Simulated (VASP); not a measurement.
# Band structure of AgI, by element

AgI in the cubic space group F4̄3m, a = 6.473 Å. Calculated in VASP with the r²SCAN+U functional (a plane-wave cutoff of 350 eV and 6 × 6 × 6 k-points). The size of the dots shows how much of each state lies on each element, as shares of the weight projected on atoms.

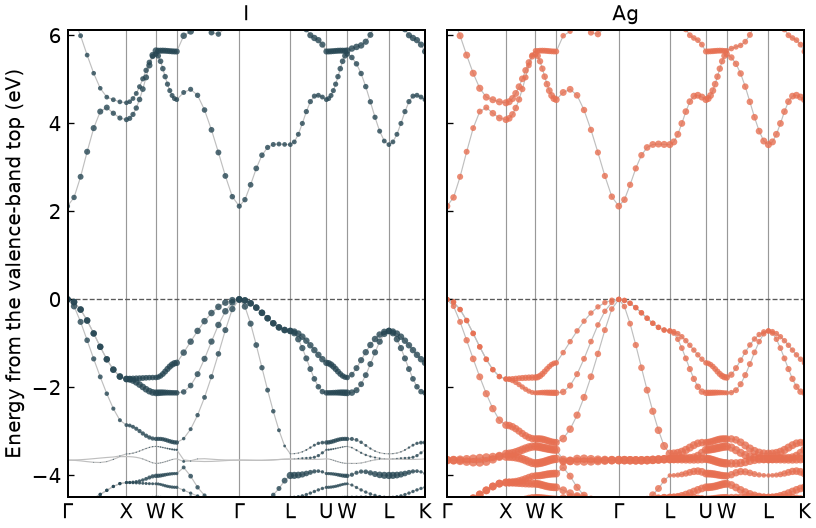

At the valence-band top, at Γ, 60 % of the weight lies on I and 40 % on Ag. At the conduction-band bottom, at Γ, 63 % of the weight lies on Ag and 37 % on I. Both band edges lie at Γ on this path. The smallest gap on the path, 2.12 eV, is a vertical one to within 0.01 eV. Spin–orbit coupling is left out; with I in the crystal it would split and shift some of these bands, gaps included.

The run (VASP, SCF and bands, r2SCAN+U, AgI, 2 atoms, k-mesh 6×6×6, cutoff 350 eV) took 1.8 min on 4 MPI ranks of AMD EPYC 7R43 (Zen 3), shared host.
